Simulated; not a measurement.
# The hydrogen on a lattice site H_F in KZnF3 (Pm-3m) at charge −1, part 2 of 3

Aim: the structure, spin and electronic states of H_F in KZnF3 (Pm-3m) with charge −1. The model is a cell of 40 host atoms with 1 F taken out and 1 H put in.

Plane-wave PAW DFT, PBE; relaxation and single points of a defect supercell at fixed charge in a uniform background.

So far: Set-up; Geometry, PBE.

## Step 2: Geometry, PBE (continued)

Level of this step: plane-wave PAW DFT, PBE; relaxation of all atoms of a defect supercell at fixed charge in a uniform background.

The steps of the relaxation:

```csv
step,energy less that of the first step (eV),largest force component (eV/Å)
1,0.0000,0.7561
2,-0.0545,0.5945
3,-0.2004,0.0443
4,-0.2033,0.0346
5,-0.2038,0.0097
6,-0.2038,0.0065
7,-0.2039,0.0073
8,-0.2039,0.0089
9,-0.2041,0.0119
10,-0.2038,0.0526
11,-0.2046,0.0176
12,-0.2050,0.0318
13,-0.2067,0.0167
14,-0.2067,0.0167
```

Relaxation step 10 was tried and not accepted.

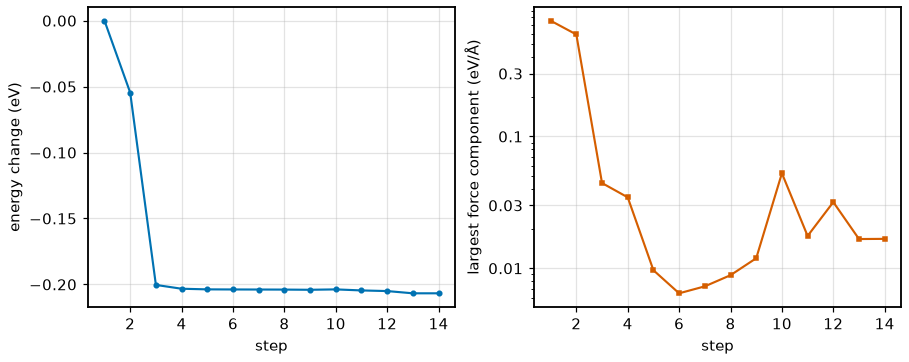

Energy and largest force along the relaxation.

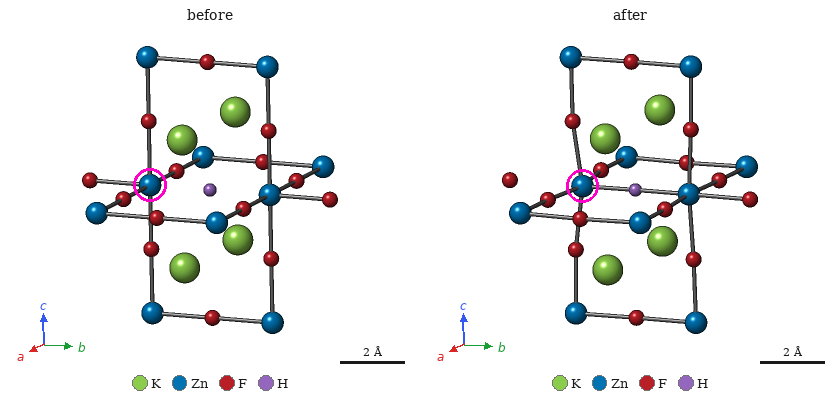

Before and after: the atoms that start within 5 Å of the centre. Zn2, which moves most, is ringed if it is among them. Bonds to atoms that aren't drawn are left out.

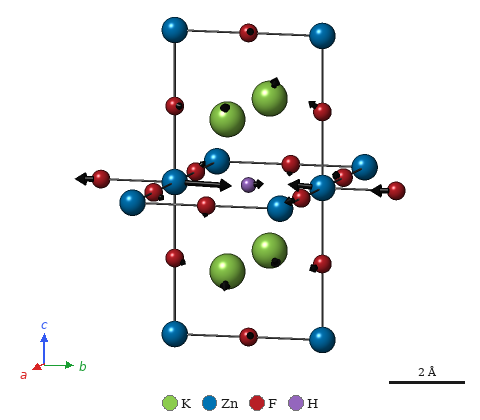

Displacements in the relaxation from the typed sites near the centre, exaggerated, the mean shift taken out; the longest in the cell stands for 0.30 Å.

The atoms that moved most (Å, from the sites as typed, ahead of the random displacement, the mean shift of all atoms taken out):

```csv
atom,dx,dy,dz,length
Zn2,-0.011,0.303,-0.010,0.303
Zn12,0.009,-0.156,0.011,0.157
F4,0.003,-0.123,-0.003,0.123
K26,-0.066,0.008,-0.068,0.095
K21,-0.063,0.002,0.069,0.094
K6,0.071,0.003,-0.059,0.092
K1,0.063,0.000,0.066,0.091
K16,-0.052,0.007,0.054,0.075
```

Final coordinates:

```xyz
40
Lattice="8.2551 0.0000 0.0000 0.0000 8.2551 0.0000 0.0000 0.0000 8.2551" Properties=species:S:1:pos:R:3 pbc="T T T"
K     0.0635    0.0017    0.0688
Zn    2.0532    2.3679    2.0563
F    -0.0168    2.0885    2.0959
F     2.0674   -0.1219    2.0631
F     2.0492    2.0911   -0.0147
K     0.0713    0.0048    4.0710
Zn    2.0638    2.0631    6.1894
F    -0.0073    2.0448    6.1560
F     2.0917   -0.0045    6.1874
F     2.0926    2.0912    4.1347
K    -0.0502    4.1384   -0.0501
Zn    2.0732    6.0365    2.0777
F    -0.0259    6.1459    2.0726
H     2.0705    4.1928    2.0751
F     2.0530    6.1425   -0.0235
K    -0.0511    4.1356    4.1844
Zn    2.0655    6.1864    6.1987
F    -0.0061    6.2100    6.1949
F     2.0277    4.1251    6.1935
F     2.0675    6.1408    4.1683
K     4.0645    0.0036    0.0715
Zn    6.1883    2.0635    2.0662
F     4.1335    2.0962    2.0481
F     6.1806   -0.0034    2.0895
F     6.2073    2.0547   -0.0061
K     4.0618    0.0098    4.0620
Zn    6.1885    2.0412    6.1922
F     4.1312    2.1066    6.2044
F     6.1589   -0.0005    6.1718
F     6.1585    2.1021    4.1344
K     4.1841    4.1357   -0.0453
Zn    6.1965    6.1875    2.0671
F     4.1666    6.1369    2.0527
F     6.1938    4.1257    2.0380
F     6.2127    6.2056   -0.0035
K     4.1772    4.1342    4.1796
Zn    6.1919    6.2198    6.1950
F     4.1373    6.1481    6.2128
F     6.2200    4.1310    6.2174
F     6.1939    6.1557    4.1401
```

The largest force component ends at 0.0167 eV/Å, within the tolerance of 0.02 eV/Å. The energy fell by 0.21 eV, counted from the randomly displaced start.

Neighbours of H14 at the end:

| atom | distance (Å) |
| --- | --- |
| Zn2 | 1.825 |
| Zn12 | 1.844 |
| F33 | 2.859 |
| F20 | 2.859 |
| F15 | 2.865 |
| F13 | 2.865 |
| F23 | 2.941 |
| F10 | 2.943 |
| F5 | 2.964 |
| F3 | 2.964 |
| K36 | 2.978 |
| K16 | 2.992 |
| K31 | 2.994 |

## Step 3: Single point on the relaxed structure

This run also reports how far each state near the gap is spread, and the spin density at the nuclei.

The input, qm1_M1.point/input.yaml:

```yaml
crystal:
  checkpoint: "../qm1_M1.relax.run"
  host: checkpoint
total_charge: -1
basis:
  ecutwfc: 420
  xc_grid: 2
hamiltonian:
  xc: pbe
kpoints:
  mp_grid: { grid: [1, 1, 1], shift: [0.25, 0.25, 0.25] }
magnetization:
  spin_polarized: true
  initial_magnetization: 1
  spin_locking: { lock_magnetization: hard }
scf:
  occupations: { method: fixed }
  max_iter: 80
output:
  forces: true
  eigenvalues: true
  charged_corrections:
    epsilon: 2.38
    static_epsilon: 10.61
    defect_position: [0.25, 0.5, 0.25]
  eigenstates: { localisation: true }
  populations: true
  efg: {}
  band_densities: [{ bands: [v1, v1] }, { bands: [c1, c1] }]
  write_density: true
  write_potential: true
  volumetric_format: npy
checkpoint:
  read: "../qm1_M1.relax.run"
  write: "../qm1_M1.point.run"
  compress: false
  write_wavefunctions: false
  write_every: 100000
```

Launch:

```console
> dft run input.yaml --threads 2 --pin off --max-ram 3768MiB --backend cpu --events-out ev --progress --plain --runs-dir out
```

Numbers of over 12 decimals in the logs are rounded to 6 here.

What it wrote:

```text
[...]
crystal.checkpoint: the structure is that of <dir>, a `relax` run, at its step 14: its result, under pbe at a charge of -1 e; 40 atoms read, 0 with a starting moment; crystal.structure_sha256 for this input is
[...]
Crystal: 40 atoms, lattice volume = 562.551 Å³
Basis set: ecut = 420 eV, 11067 PW (Γ), exchange–correlation on 120×120×120 points (8 copies of the dense FFT grid, shifted against one another)
Bands: 206, of which v1, the nominal top of the filled ones, is band 166 counted from 1 (165 counted from 0)
Symmetry: 1 space group operations
[...]
k-points: 1
[...]
Starting moments: Σ|m| = 1 μB on 40 of 40 sites; this step starts from the density that it was given
[...]
SCF iter   1: F=—  HF=-57488.695852 eV  |F-HF|=—  |Δ(HF+E_count)|=         —  Δρ=9.96e-7 (↑9.94e-7 ↓9.96e-7)  dr2=4.23e-8  dr2_m=1.79e-10  M=1.000 μB ∫|m|=1.073 μB  β_m=0.30  ethr=4.05e-11  ⟨swp⟩=3.5  Hψ=1021  notcnv=0
[...]
SCF iter   2: F=-57488.695852 eV  HF=-57488.695852 eV  |F-HF|=4.05e-9  |Δ(HF+E_count)|=   3.83e-9  Δρ=7.85e-7 (↑7.85e-7 ↓7.78e-7)  dr2=2.85e-8  dr2_m=9.94e-11  M=1.000 μB ∫|m|=1.073 μB  ethr=1.28e-11  ⟨swp⟩=6.0  Hψ=1883  notcnv=0
SCF 1 converged in 2 iterations: F = -57488.695852 eV  dr2 = 2.85e-8
[...]
SCF converged after 2 iterations
Magnetization: 1.0000 μB (166.0000 up, 165.0000 down)
Absolute magnetization: 1.0399 μB (∫|ρ↑−ρ↓|, with the PAW one-centre terms)
[...]
Per-site moments (μB) at R_I (Å): [(0.00346735, 1.167337), (0.027092, 0.752860), (0.00600353, 0.845743), [... 37 left out ...]
Free energy (F): -57488.695852 eV
[...]
Internal energy: -57488.695852 eV  (E = F + TS)
E sigma→0 (E₀):  -57488.695852 eV
Fermi energy:    7.844382 (↑ 7.844382, ↓ 3.662521) eV
[...]
--- Forces (eV/Å), atoms counted from 1 ---
  atom   1  K      0.00507506     0.00237888     0.00075295
  atom   2  Zn     0.00638190     0.01225076     0.00131565
  [... 2 atoms left out ...]
  atom   5  F     -0.00270522     0.00061276    -0.00593620
  [... 4 atoms left out ...]
  atom  10  F     -0.00228754    -0.00294380    -0.00658965
  [... 1 atom left out ...]
  atom  12  Zn     0.00740665    -0.01672682    -0.01053675
  atom  13  F     -0.00805821    -0.00472625     0.00051819
  atom  14  H     -0.00509715     0.00253883    -0.00373062
  atom  15  F     -0.00144717    -0.00735571    -0.00792724
  [... 4 atoms left out ...]
  atom  20  F      0.00168017    -0.00788760     0.00994149
  [... 2 atoms left out ...]
  atom  23  F     -0.00404935    -0.00514681    -0.00373590
  [... 9 atoms left out ...]
  atom  33  F      0.00493454    -0.00824827     0.00045652
  [... 7 atoms left out ...]
  max |Σ_I F_I| component: 2.17e-4 eV/Å
--- PAW observables at the nuclei: V_zz in 10²¹ V/m², potentials from the cell's mean, atoms counted from 1 ---
  [... 2 lines on atoms farther from the defect left out ...]
  atom   2  Zn V_zz =    +0.587690   η = 0.3350   by run symmetry: allowed
            electrostatic potential = -3940.928335 V   contact ρ = 166595.469573 e/Å³   contact ρ_s (e/Å³): all electrons +12.048884, valence +11.966153
  [... 4 lines on atoms farther from the defect left out ...]
  atom   5  F  V_zz =   +10.217268   η = 0.0161   by run symmetry: allowed
[...]
atom  10  F  V_zz =    +9.610544   η = 0.0341   by run symmetry: allowed
[...]
atom  12  Zn V_zz =    -2.388005   η = 0.0297   by run symmetry: allowed
[...]
atom  13  F  V_zz =    +9.361226   η = 0.0083   by run symmetry: allowed
[...]
atom  14  H  V_zz =    +0.558929   η = 0.0082   by run symmetry: allowed
[...]
atom  15  F  V_zz =    +9.352170   η = 0.0093   by run symmetry: allowed
[...]
atom  20  F  V_zz =    +9.922687   η = 0.0229   by run symmetry: allowed
[...]
atom  23  F  V_zz =    +9.613077   η = 0.0315   by run symmetry: allowed
[...]
atom  33  F  V_zz =    +9.912492   η = 0.0240   by run symmetry: allowed
[...]
--- Charged-cell corrections in eV (Makov–Payne, q = -1.000 e, ε = 2.380 of the electrons, 10.610 with the ions) ---
[...]
E_corr1          = +1.039750  (monopole, q²α_M/2εL)
  F Makov-Payne    = n/a  (the rows are of the electrons' constant alone; dft place-levels tells what screens the charge)
[...]
--- Band table (eV) ---
[...]
--- Löwdin populations: 40 sites ---
  site symbol       q [e]    m [muB]
     0      K      8.2308     0.0374
     1     Zn     10.6578     0.1499
  [... 2 atoms left out ...]
     4      F      7.7310     0.0078
  [... 4 atoms left out ...]
     9      F      7.7344     0.0150
  [... 1 atom left out ...]
    11     Zn     10.5959     0.1001
    12      F      7.7360     0.0133
    13      H      1.5518     0.0178
    14      F      7.7361     0.0133
  [... 4 atoms left out ...]
    19      F      7.7329     0.0057
  [... 2 atoms left out ...]
    22      F      7.7344     0.0150
  [... 9 atoms left out ...]
    32      F      7.7329     0.0057
  [... 7 atoms left out ...]
  spilling = 0.004683 (of n_electrons = 331.000000)
--- Band densities, each state counted as filled ---
  window                                       electrons  max residual (eV)  cut levels
  bands: [v1, v1]                    1.000000 + 1.000000             1.7e-5           0
  bands: [c1, c1]                    1.000000 + 1.000000             2.2e-5           0
```

Wall time 24 s (2 threads of Arm Neoverse V2, shared host); peak memory 1.4 GiB.

From eigenstates.tsv, first k-point; energies on the run's zero. The participation number counts the atoms that a state is spread over, of 40; bands count from 0.

```csv
spin,band,energy (eV),occupation,participation,largest share on,share
down,159,2.675,1.00,17.9,F4,0.14
down,160,3.022,1.00,13.7,Zn7,0.11
down,161,3.054,1.00,13.0,Zn37,0.13
down,162,3.064,1.00,14.3,Zn37,0.13
down,163,3.086,1.00,17.9,Zn17,0.09
down,164,3.663,1.00,6.3,H14,0.34
down,165,7.960,0.00,27.4,Zn2,0.09
down,166,8.651,0.00,19.7,Zn2,0.13
down,167,9.406,0.00,22.6,Zn22,0.09
down,168,9.817,0.00,24.6,Zn27,0.10
down,169,10.119,0.00,25.0,Zn37,0.10
up,160,3.005,1.00,13.9,Zn7,0.11
up,161,3.043,1.00,12.9,Zn37,0.13
up,162,3.053,1.00,14.1,Zn37,0.13
up,163,3.071,1.00,18.3,Zn17,0.09
up,164,3.612,1.00,6.7,H14,0.33
up,165,7.844,1.00,25.1,Zn2,0.11
up,166,8.545,0.00,21.0,Zn2,0.12
up,167,9.336,0.00,22.5,Zn22,0.09
up,168,9.739,0.00,24.9,Zn27,0.10
up,169,10.044,0.00,25.0,Zn37,0.10
up,170,10.457,0.00,23.4,Zn17,0.08
```

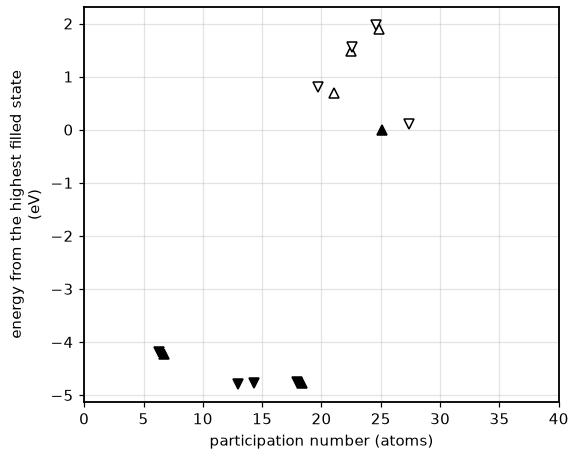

States next to the filling edge at the first k-point: energy against spread. Filled marks are occupied, open marks empty; triangles up and down are the spins.

Under PBE at one point at (¼, ¼, ¼), the highest filled state is spin up, spread over 25 of 40 atoms, and the lowest empty one, 0.12 eV above it, is spin down, spread over 27 of 40 atoms.

Löwdin populations of the atoms near the centre, and their excess over far atoms of the same element, which can also hold differences between inequivalent host sites (the log counts sites from 0):

```csv
atom,distance from the centre (Å),electrons,excess
H14,0.07,1.552,-
Zn2,1.76,10.658,0.162
Zn12,1.91,10.596,0.100
F23,2.90,7.734,0.002
F15,2.90,7.736,0.003
F10,2.90,7.734,0.002
F13,2.91,7.736,0.003
F33,2.91,7.733,0.000
```

The atoms' spheres hold 0.35 of the 1 μB, none over 0.03 μB.

Isotropic hyperfine couplings from the contact spin densities (Fermi contact term with core polarisation, no dipolar part), the largest:

```
atom  isotope  distance from the centre (Å)  contact spin density (e/Å³)  A (MHz)
  F3      19F                          2.91                         1.09    679.7
  F5      19F                          2.91                         1.09    678.9
 F20      19F                          2.91                        0.818    510.1
 F33      19F                          2.91                        0.816    508.8
 Zn2     67Zn                          1.76                         12.0    500.4
 F24      19F                          5.83                        0.706    440.2
  F9      19F                          5.83                        0.704    439.0
  F4      19F                          4.01                        0.639    398.6
 F25      19F                          5.05                        0.599    373.4
  F8      19F                          5.04                        0.599    373.4
```

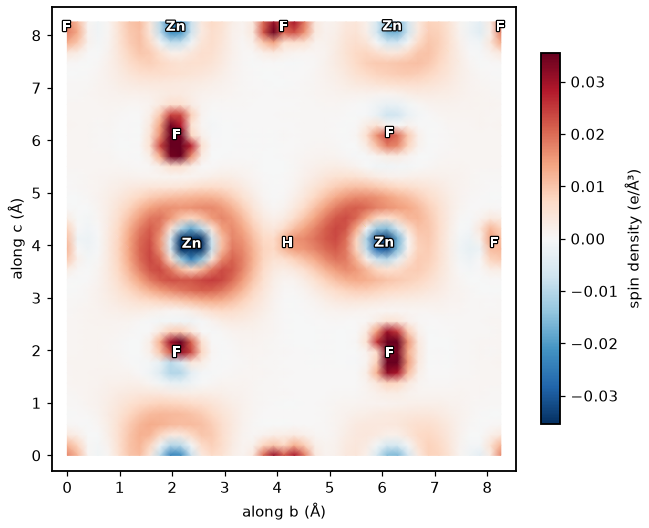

Spin density in the bc plane at fractional x = 0.250, through the centre, with atoms of Zn and F and H within 0.45 Å of it.

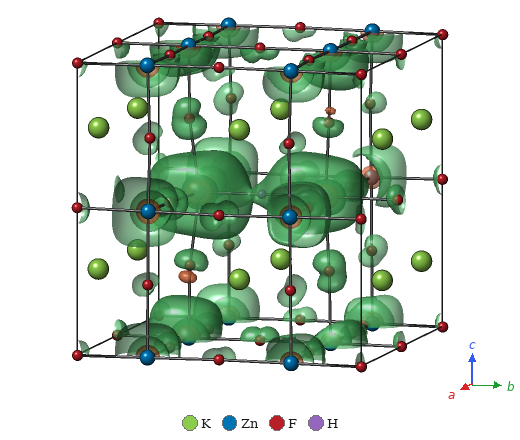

Surfaces of spin density = ±0.006 e/Å³, which hold about 50 % of the integral of its size. The two colours are the two signs.

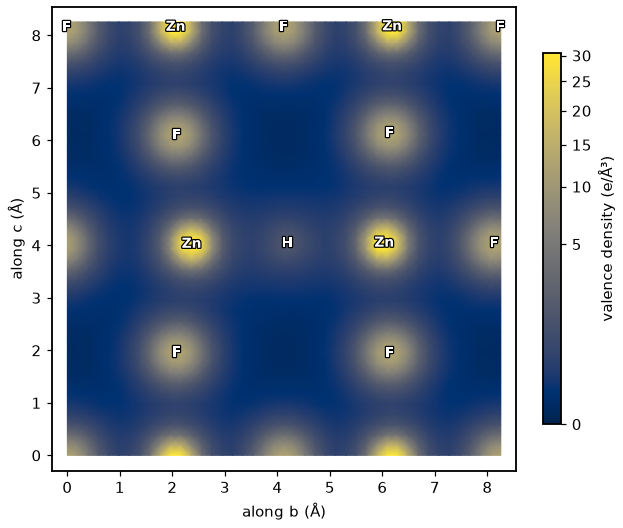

Valence density in the bc plane at fractional x = 0.250, through the centre, with atoms of Zn and F and H within 0.45 Å of it. It is the smooth field of the valence electrons, not physical close to the nuclei. The colour scale is stretched toward low values.

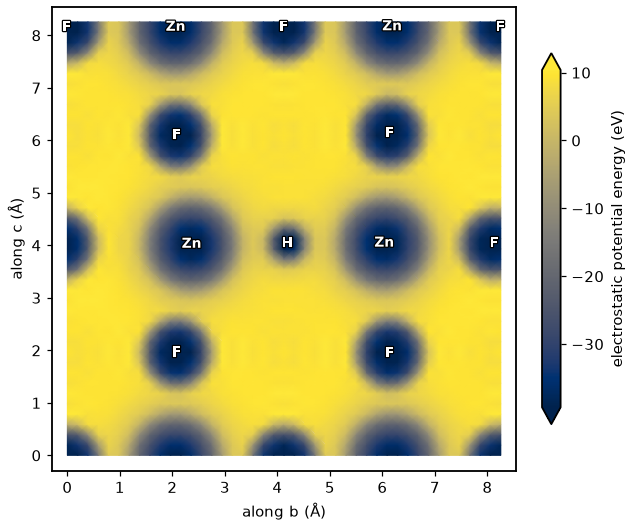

Electrostatic potential energy in the bc plane at fractional x = 0.250, through the centre, with atoms of Zn and F and H within 0.45 Å of it. With pseudopotentials it is smooth inside the atoms' cores, unlike the true potential.

(Part 2 of 3 ends here.)

[Logs are printed without paths, hosts, clocks, repeated set-up lines and the standing remarks that a program may print on its own settings, such as how far it seeks lower states.]

[Hosts, paths, dates, database ids (printed as entryN), source tags and the programs' standing remarks are cut or masked in the printed files.]

[A defect's name tells the site on which it was built; relaxed atoms can leave that site.]

[For some hosts the program warned that the k-mesh of the response run may be too coarse for force constants and the static dielectric constant; such warnings are not shown here.]
